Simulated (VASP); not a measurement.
# Al: density of states

Aluminum (Al), cubic, space group Fm3̄m (No. 225), a = 4.011 Å. A PBEsol calculation by VASP (14 × 14 × 14 k-points). The cell was relaxed with PBEsol. Zero is the Fermi level.

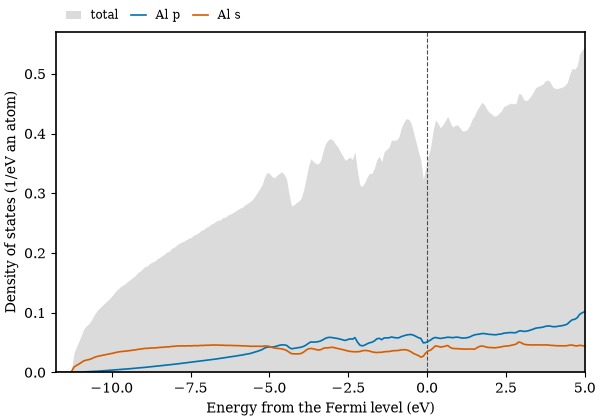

At the Fermi level there are 0.35 states per eV and atom. By $\gamma = \pi^2 k_B^2 N(E_F)/3$ this means an electronic heat capacity of 0.83 mJ/(mol K²) times the temperature, before electron–phonon coupling raises it. The filled states reach without a break from zero down to about −11.3 eV and hold 3 electrons an atom. What lies between the atoms' spheres is in the total alone.

Cost of the run (VASP, SCF and DOS, PBEsol, Al, 1 atom, k-mesh 14×14×14, cutoff 400 eV): 6.8 s of wall time on 2 MPI ranks of Intel Xeon Platinum 8259CL at 2.50GHz (Skylake/Cascade Lake), shared host.
